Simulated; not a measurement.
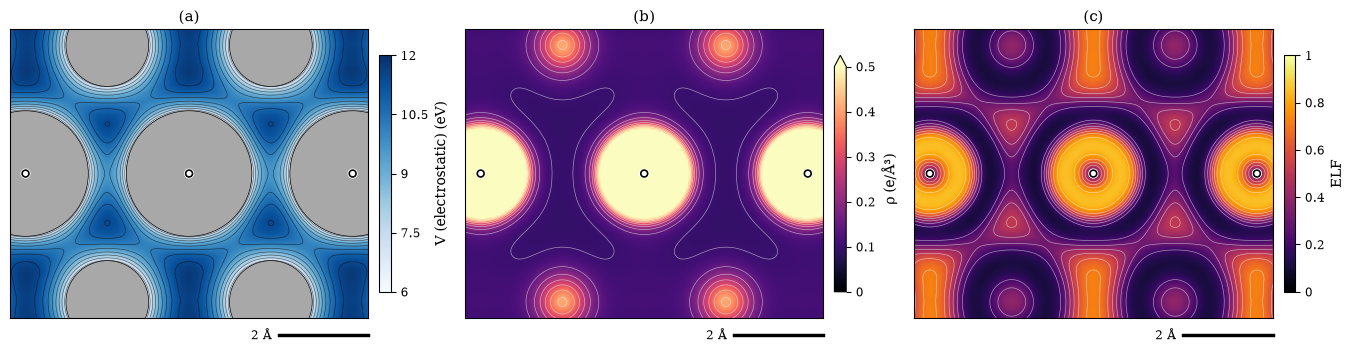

*Y. (a) electrostatic potential energy of an electron; (b) valence pseudo-density; (c) ELF on the (100) plane of the conventional cell. Circles mark the nuclei in the plane (Y). Grey discs cover the atomic cores in the potential map.*

Space group P6₃/mmc.

These are results of an electronic-structure code, DFT PBE, plane waves, PAW, not measurements.

Core electrons are frozen (PAW), and the valence fields are smoothed inside the atomic spheres.

```
Y
1.0
     3.64740    0.00000    0.00000
    -1.82370    3.15874    0.00000
     0.00000    0.00000    5.73060
Y
2
Cartesian
  0.0000 2.1058 1.4326
  1.8237 1.0529 4.2980
```

Question: What does the map show?

Answer:
- The plane passes through Y nuclei.
- Y–Y (3.65 Å): ρ is about 0.09 e/Å³ halfway; the ELF is about 0.25 at the midpoint; no shared electron pair shows on this line.
- Between the atoms the lowest density in this plane is 0.09 e/Å³.
- The ELF has a maximum of about 0.70 in the space between the atoms, on no atom or two-centre bond.
- The features right at Y lie inside the PAW spheres, where the map follows smoothed inner orbitals and isn't to be read closely.
- Outside the cores the potential energy rises away from the atoms and is highest about 2.2 Å from the nearest atoms; its zero is arbitrary.

Timing: the run behind this (2 atoms in its input) took 1.9 s on one thread of Arm Neoverse V2. The host was shared, and the program was a development build.
